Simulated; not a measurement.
The structure in question:

```yaml
crystal:
  lattice:
    - [2.75138, 0.00000, 0.00000]
    - [-1.37569, 2.38276, 0.00000]
    - [0.00000, 0.00000, 4.46229]
  atoms:
    - { symbol: Ir, position: [0.66667, 0.33333, 0.75000] }
    - { symbol: Ir, position: [0.33333, 0.66667, 0.25000] }
```

Work out the structure from the coordinates.

Answer. The element is iridium. Symmetry: P6_3/mmc (No. 194), primitive hexagonal lattice. In terms of structure types, this is hexagonal close-packed (Mg type). The cell holds two atoms. Each Ir has twelve Ir in an anticuboctahedral arrangement at 2.74 to 2.75 Å. The bonds build a three-dimensional framework.

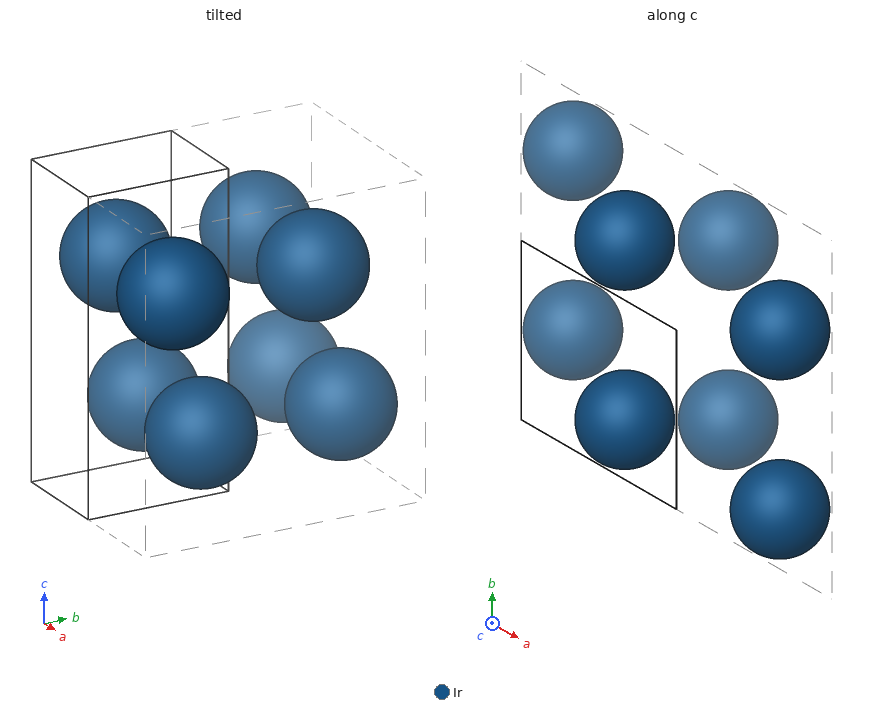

Drawn in the spheres-only manner and seen slightly off an axis and along the c axis. Shown are 2×2×1 repeats of the conventional unit cell, one of them outlined in solid lines.

Its origin is a structure listed in the Materials Project. Earlier steps of the study may have refined or changed the cell and positions. It was run through an electronic-structure code as a DFT input.

At this level of theory the cell isn't at rest (stretched, at -8 GPa), so its distances can differ from those at equilibrium, the more so the softer the solid.

Timing: the run behind this (2 atoms in its input) took 67 s (wall time) on one thread of Arm Neoverse V1, with a peak memory of 0.69 GiB. Launch command: `dft run input.yaml --threads 1 --pin off --max-ram 3072MiB --backend cpu --events-out ev --progress --plain --runs-dir out`. The host was shared, and the program was a development build.
